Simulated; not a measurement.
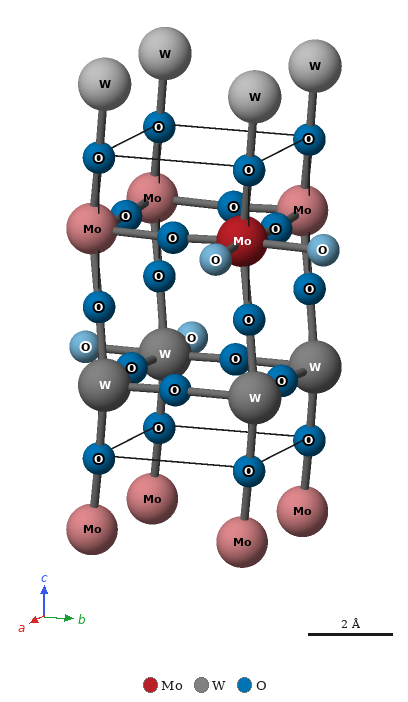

*The structure as given in the input (ball-and-stick view of the cell of the calculation, seen slightly off an axis; neighbours outside the cell are drawn fainter).*

## Run report: MoWO6, single-point calculation

The run: single-point calculation of MoWO6 (Cm, 8 atoms in the cell). Method and program: DFT LDA+U, scalar-relativistic, plane waves, PAW, Ueff = 4.38 eV on Mo d; Ueff = 6.2 eV on W d, no spin polarisation.

The structure derives from a Materials Project entry. Figures and captions count atoms from 1; the log counts them from 0 in places.

**The input**
```yaml
crystal:
  lattice:
    - [2.7736196559, -2.74891448, 0.0]
    - [2.7736196559, 2.74891448, 0.0]
    - [-0.0010737984, 0.0, 7.3955291785]
  atoms:
    - { symbol: Mo, position: [0.92458499, 0.92458499, 0.74293058] }
    - { symbol: W, position: [0.06524684, 0.06524684, 0.24285904] }
    - { symbol: O, position: [0.51980602, 0.02493161, 0.2411817] }
    - { symbol: O, position: [0.02493161, 0.51980602, 0.2411817] }
    - { symbol: O, position: [0.48580801, 0.97451346, 0.74130759] }
    - { symbol: O, position: [0.97451346, 0.48580801, 0.74130759] }
    - { symbol: O, position: [0.00322635, 0.00322635, 0.49336769] }
    - { symbol: O, position: [0.00188371, 0.00188371, 0.98986509] }
basis:
  ecutwfc: 420
  fft_grid_basis: typed
kpoints:
  mp_grid: { grid: [6, 6, 4] }
hamiltonian:
  xc: lda
  hubbard:
    sites:
      - { species: Mo, l: d, u_eff: 4.38 }
      - { species: W, l: d, u_eff: 6.2 }
scf:
  occupations: { method: gaussian, width: 0.05 }
output:
  forces: true
  stress: true
  eigenvalues: true
  bader: true
  write_density: true
  volumetric_format: npy
```

Launched with:
```bash
dft run input.yaml --threads 2 --pin off --max-ram 4096MiB --backend cpu --events-out ev --progress --plain --runs-dir out
```

**The program's output**
```
Mo: projections on atomic orbitals take those of the free atom [Ar 3d10] 4s2 4p6 4d5 5s1, of charge +0.00 (hamiltonian.pseudopotentials.projection_atoms); the dataset's partial waves leave at most 6.0e-6 of an orbital's norm unspanned inside its sphere
W: projections on atomic orbitals take those of the free atom [Kr 4d10 4f14] 5s2 5p6 5d4 6s2, of charge +0.00 (hamiltonian.pseudopotentials.projection_atoms); the dataset's partial waves leave at most 6.5e-5 of an orbital's norm unspanned inside its sphere
O: projections on atomic orbitals take those of the free atom [He] 2s2 2p4, of charge +0.00 (hamiltonian.pseudopotentials.projection_atoms); the dataset's partial waves leave at most 1.9e-8 of an orbital's norm unspanned inside its sphere
Engine: dft, aarch64-unknown-linux-gnu
Pseudopotentials: kind: paw
Pseudopotential: Mo, paw, valence charge 14, recommended cutoff 420 eV (normal), Mo.paw
Pseudopotential: W, paw, valence charge 14, recommended cutoff 420 eV (normal), W.paw
Pseudopotential: O, paw, valence charge 6, recommended cutoff 420 eV (normal), O.paw
Functional definition: SPW92
  exchange = slater_x
  correlation = pw_c
Crystal: 8 atoms, lattice volume = 112.774 Å³
Basis set: ecut = 420 eV, 2209 PW (Γ)
Bands: 40, of which v1, the nominal top of the filled ones, is band 32 counted from 1 (31 counted from 0)
Symmetry: 2 space group operations
Space group: Cm (ITA 8), of the structure as read, at distance tolerance 4.8e-5 Å
k-points: 47 of 144 (time reversal used)
Non-local potential: Mo, projectors of the file, l = 0: 3, l = 1: 2, l = 2: 2, l = 3: 1
Non-local potential: W, projectors of the file, l = 0: 3, l = 1: 2, l = 2: 2, l = 3: 1
Non-local potential: O, projectors of the file, l = 0: 2, l = 1: 2, l = 2: 1
PAW form: soft (Blöchl's): semilocal exchange-correlation on the pseudo side does not see the compensation charge
PAW frozen core: Mo, regenerated for the run's functional, and the local potential with it (the file was generated under x = pbe(κ = 0.804, μ = 0.2195149727645171), c = pbe(β = 0.06672455060314922))
PAW frozen core: W, regenerated for the run's functional, and the local potential with it (the file was generated under x = pbe(κ = 0.804, μ = 0.2195149727645171), c = pbe(β = 0.06672455060314922))
PAW frozen core: O, regenerated for the run's functional, and the local potential with it (the file was generated under x = pbe(κ = 0.804, μ = 0.2195149727645171), c = pbe(β = 0.06672455060314922))
PAW one-centre angular grid: Mo, 590 points (default); XC on 64 Gauss nodes
PAW one-centre angular grid: W, 590 points (default); XC on 64 Gauss nodes
PAW one-centre angular grid: O, 110 points (default); XC on 64 Gauss nodes
Initial density: superposition of atomic densities (chi_scale 0.1, normalization cell, long waves of neutral atoms under a Hubbard term (reshape's long-wave potential 0.15 eV rms, cloud 2.28 Å wide))
Initial wavefunctions: pseudopotential atomic-orbital guess
Functional: x = slater, c = lda
SCF iter   1: F=—  HF=-18297.186477 eV  |F-HF|=—  |Δ(HF+E_count)|=         —  Δρ=1.28e-1  dr2=1.93e1  ethr=3.10e-3  ⟨swp⟩=6.1  Hψ=7041  notcnv=0  defer=2
preconditioner: auto → Resta (q_TF=auto, 2.482 Å⁻¹)  ε∞=4.8  [insulator: Δε(μ)=3.499 eV  Ē_g=12.390 eV  σ=0.050 eV  W_gap=1.00  n_scr=36 (ndim 8)  ℏωp=24.2 eV  f_vac=0.123  D(μ)=0.00/eV (n_scr^D=0)  ε∞_Penn≈4.8]
SCF iter   2: F=—  HF=-18293.458267 eV  |F-HF|=—  |Δ(HF+E_count)|=    3.73e0  Δρ=5.72e-2  dr2=1.97e0  ethr=3.10e-3  ⟨swp⟩=3.0  Hψ=4109  notcnv=0  defer=84
SCF iter   3: F=—  HF=-18293.088436 eV  |F-HF|=—  |Δ(HF+E_count)|=   3.70e-1  Δρ=2.42e-2  dr2=3.58e-1  ethr=3.07e-3  ⟨swp⟩=2.6  Hψ=3361  notcnv=0  defer=87
SCF iter   4: F=—  HF=-18293.051833 eV  |F-HF|=—  |Δ(HF+E_count)|=   3.66e-2  Δρ=1.46e-2  dr2=2.22e-1  ethr=5.59e-4  ⟨swp⟩=2.0  Hψ=3140  notcnv=0  defer=85
SCF iter   5: F=—  HF=-18293.013606 eV  |F-HF|=—  |Δ(HF+E_count)|=   3.82e-2  Δρ=2.42e-3  dr2=1.08e-2  ethr=3.47e-4  ⟨swp⟩=2.6  Hψ=3247  notcnv=0  defer=85
SCF iter   6: F=—  HF=-18293.014034 eV  |F-HF|=—  |Δ(HF+E_count)|=   4.28e-4  Δρ=1.02e-3  dr2=1.90e-3  ethr=1.69e-5  ⟨swp⟩=2.7  Hψ=3101  notcnv=0  defer=85
SCF iter   7: F=—  HF=-18293.014907 eV  |F-HF|=—  |Δ(HF+E_count)|=   8.73e-4  Δρ=7.03e-4  dr2=6.48e-4  ethr=2.97e-6  ⟨swp⟩=2.0  Hψ=2586  notcnv=0  defer=85
SCF iter   8: F=—  HF=-18293.015038 eV  |F-HF|=—  |Δ(HF+E_count)|=   1.31e-4  Δρ=5.86e-4  dr2=3.50e-4  ethr=1.01e-6  ⟨swp⟩=2.0  Hψ=2904  notcnv=0  defer=85
SCF iter   9: F=—  HF=-18293.015018 eV  |F-HF|=—  |Δ(HF+E_count)|=   2.01e-5  Δρ=1.04e-4  dr2=1.35e-5  ethr=5.47e-7  ⟨swp⟩=2.0  Hψ=2771  notcnv=0  defer=85
SCF iter  10: F=—  HF=-18293.015021 eV  |F-HF|=—  |Δ(HF+E_count)|=   3.05e-6  Δρ=4.06e-5  dr2=1.77e-6  ethr=2.11e-8  ⟨swp⟩=2.0  Hψ=2646  notcnv=0  defer=85
SCF iter  11: F=—  HF=-18293.015022 eV  |F-HF|=—  |Δ(HF+E_count)|=   8.21e-7  Δρ=3.77e-5  dr2=1.50e-6  ethr=2.77e-9  ⟨swp⟩=2.0  Hψ=2914  notcnv=0  defer=85
SCF iter  12: F=—  HF=-18293.015021 eV  |F-HF|=—  |Δ(HF+E_count)|=   6.08e-8  Δρ=1.39e-5  dr2=2.08e-7  ethr=2.35e-9  ⟨swp⟩=2.0  Hψ=2271  notcnv=0  defer=85
SCF iter  13: F=-18293.015021 eV  HF=-18293.015021 eV  |F-HF|=6.13e-9  |Δ(HF+E_count)|=   2.14e-8  Δρ=3.26e-6  dr2=1.22e-8  ethr=1.56e-10  ⟨swp⟩=12.1  Hψ=7687  notcnv=0
SCF 1 converged in 13 iterations: F = -18293.015021 eV  dr2 = 1.22e-8
  greatest PAW one-centre occupation: 1.000 electrons in one spin orbital (limit 2), on the W atom at site 1 (counted from 0), in its partial waves of l = 0
```

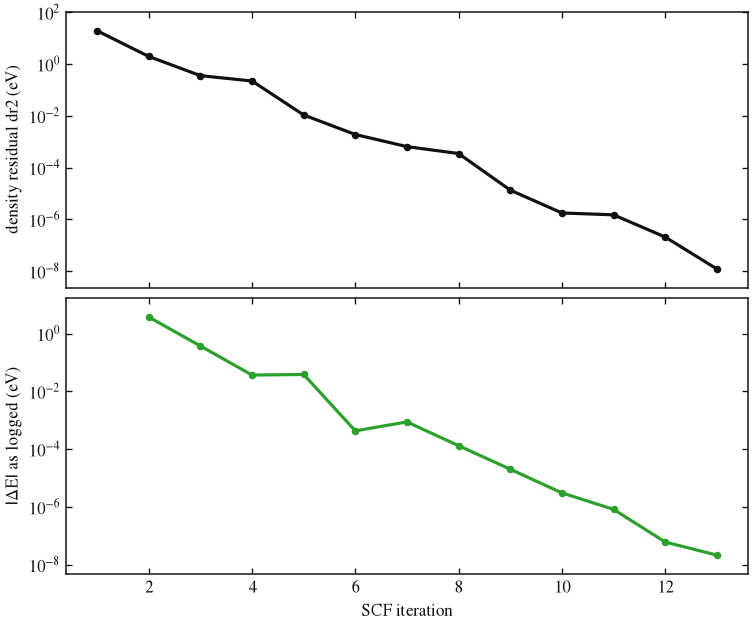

*Convergence of the self-consistent field: density residual dr2 and size of the energy change against the SCF iteration.*

The residual falls at every step.

```
SCF converged after 13 iterations
Free energy (F): -18293.015021 eV
Harris-Foulkes:  -18293.015021 eV  (|F-HF|=6.13e-9)
Internal energy: -18293.015021 eV  (E = F + TS)
E sigma→0 (E₀):  -18293.015021 eV
Fermi energy:    6.112969 eV
--- Per-component energies (eV) ---
  E_band       = -703.729097
  E_kinetic    = 1921.479419
  E_local      = -5709.745917  (includes V_loc(G=0)·N_el)
  E_nonlocal   = 446.033137
  E_hartree    = 2071.529658
  E_xc         = -873.730811
  E_vxc        = -1015.477738  (∫ρ·V_xc dr)
  E_hubbard    = 12.348359  (on-site DFT+U / exact-exchange correction)
  E_vhub       = 4.950832  (the Hubbard potential's part of the band-sum identity)
  E_paw        = -12278.627287  (= ΣΔE_a)
  E_vpaw       = -494.044279  (= ΣTr[D̂ρ^β])
  E_aug_tail   = 0.014934  (compensation charges beyond the density's cutoff)
  E_ewald      = -3883.654011
  E_core_change = 1.337498  (= ΣΔE_core)
  E_smearing   = -0.000000  (= −TS)
  E_closure    = -0.000000  (closes the sum)
  Σ components = -18293.015021   (vs F -18293.015021, Δ=0.00e0)
--- Forces (eV/Å), atoms counted from 1 ---
  atom   1  Mo     0.71152962     0.00000000    -0.03222618
  atom   2  W     -0.10241225     0.00000000    -0.01332857
  atom   3  O      0.00363335     0.08419917     0.01313111
  atom   4  O      0.00363335    -0.08419917     0.01313111
  atom   5  O     -0.29843714     0.29555427     0.00844079
  atom   6  O     -0.29843714    -0.29555427     0.00844079
  atom   7  O     -0.01441491     0.00000000    -0.08654144
  atom   8  O     -0.00508335     0.00000000     0.08896561
  max |Σ_I F_I| component: 1.32e-5 eV/Å
--- Stress (GPa, compression-positive) ---
       -4.604153       0.000000       0.033975
        0.000000      -3.921708       0.000000
        0.033975       0.000000      -4.943676
  P = ⅓ Tr σ = -4.4898 GPa (-44.898 kbar)
--- Band table (eV; the first three rows and the last of 47) ---
  k-point 0: bands = ["-69.9507", "-56.7113", "-34.1939", "-34.1706", "-34.1655", "-31.0699", "-30.9434", "-30.8645", "-12.5807", "-12.0393", "-11.5846", "-11.5743", "-11.5434", "-10.7504", "-1.3663", "1.3377", "1.6973", "1.9066", "2.2638", "2.2897", "2.4284", "2.7394", "2.7635", "2.7938", "2.9173", "3.1339", "3.1432", "3.7225", "3.7813", "3.8821", "4.2224", "4.2645", "6.9416", "6.9563", "7.8293", "8.0561", "9.8942", "9.8993", "10.3061", "10.4178"]
  k-point 1: bands = ["-69.9509", "-56.7115", "-34.1939", "-34.1704", "-34.1654", "-31.0699", "-30.9434", "-30.8647", "-12.4962", "-12.0679", "-11.5722", "-11.5456", "-11.5168", "-10.9309", "-0.8897", "1.1500", "1.7834", "1.9226", "2.2301", "2.3273", "2.4538", "2.5673", "2.7190", "2.8433", "2.9316", "3.1420", "3.1512", "3.4085", "3.7003", "3.8560", "3.9074", "4.0250", "7.4280", "7.4782", "7.8888", "8.0741", "9.4403", "9.8407", "10.5066", "10.5847"]
  k-point 2: bands = ["-69.9511", "-56.7118", "-34.1940", "-34.1702", "-34.1654", "-31.0699", "-30.9434", "-30.8649", "-12.3888", "-12.1148", "-11.5697", "-11.5482", "-11.3022", "-11.2615", "0.1523", "0.3396", "1.9073", "1.9804", "2.0698", "2.1630", "2.5366", "2.5640", "2.6994", "2.9336", "2.9765", "3.1345", "3.1834", "3.2731", "3.3829", "3.6429", "3.8290", "3.8864", "7.8820", "7.9612", "8.2475", "8.5012", "8.6723", "9.0745", "10.5493", "11.1982"]
  k-point 46: bands = ["-69.9508", "-56.7097", "-34.2376", "-34.2102", "-34.1644", "-31.1311", "-31.0054", "-30.8584", "-11.4639", "-11.3687", "-10.8018", "-10.7887", "-10.7878", "-10.7605", "-1.1245", "-1.0437", "-1.0039", "-0.6676", "-0.0360", "0.2162", "0.4547", "0.5045", "0.6080", "0.8947", "1.4574", "1.5186", "4.6805", "4.7334", "4.8137", "4.8555", "4.8729", "5.1471", "9.1267", "9.1759", "9.3834", "10.0620", "10.1292", "10.5067", "13.4519", "14.5499"]
Occupation matrices written to [file]
--- Bader charges: 8 sites ---
  site symbol  charge [e]  shift [e]
     0     Mo      2.8089     0.0102
     1      W      3.1179     0.0081
     2      O     -1.0222     0.0028
     3      O     -1.0221     0.0028
     4      O     -0.9000     0.0036
     5      O     -0.9000     0.0036
     6      O     -1.0425     0.0027
     7      O     -1.0399     0.0028
  estimated error of the sums over rays = 6.8e-4 e
```

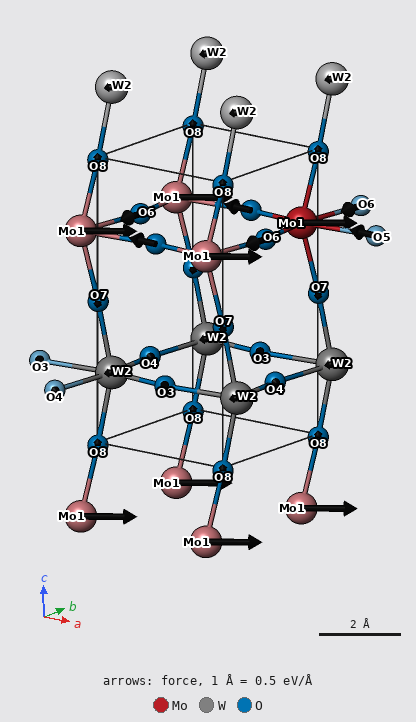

*Forces on the atoms as black arrows (ball-and-stick view of the cell of the calculation, seen at an oblique angle; neighbours outside the cell are drawn fainter; atoms are numbered from 1 in the order of the input).*

The largest act on Mo1 (0.71 eV/Å); O5, O6 (0.42 eV/Å). The geometry is not a stationary point of this energy.

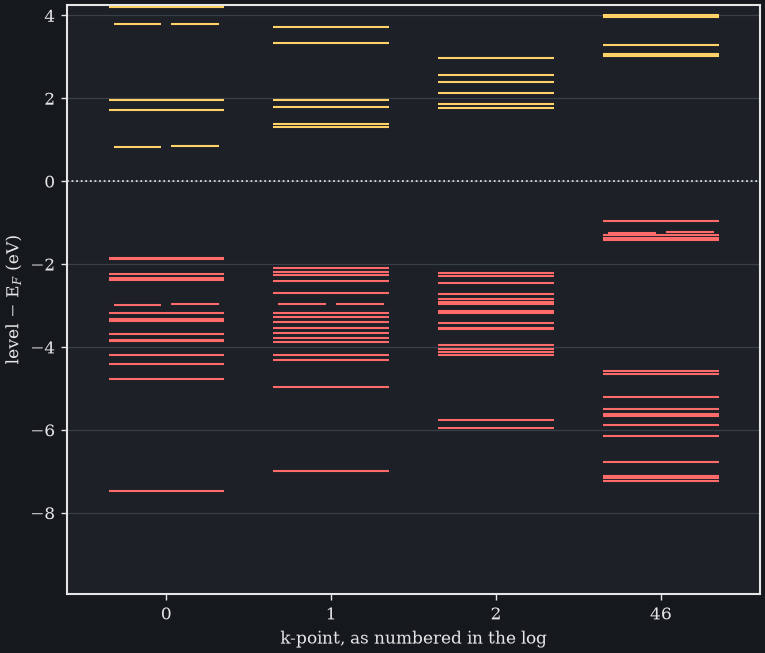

*Kohn–Sham levels near the Fermi level (dotted) at the few k-points that the log prints; levels within 0.02 eV of each other stand side by side.*

Among these points the highest filled and lowest empty levels are 1.79 eV apart; the gap on the full mesh, 1.66 eV, has an edge at a point that isn't printed.

**Results in brief**

| quantity | value |
| --- | --- |
| outcome | converged |
| space group (tolerance 0.01 Å) | Cm (8) |
| electrons treated | 64 |
| free energy | −18293.0150 eV |
| Fermi energy | 6.113 eV |
| gap on the k-point mesh | 1.66 eV |
| pressure | −4.49 GPa |
| largest force (length of the vector) | 0.712 eV/Å |
| hardware | 2 threads of Arm Neoverse N1, 54 GiB of memory available, shared host |
| wall time | 89 s (CPU time 3 min) |
| peak memory | 0.54 GiB |

**Remarks**

Spin–orbit coupling is left out, which matters for W.
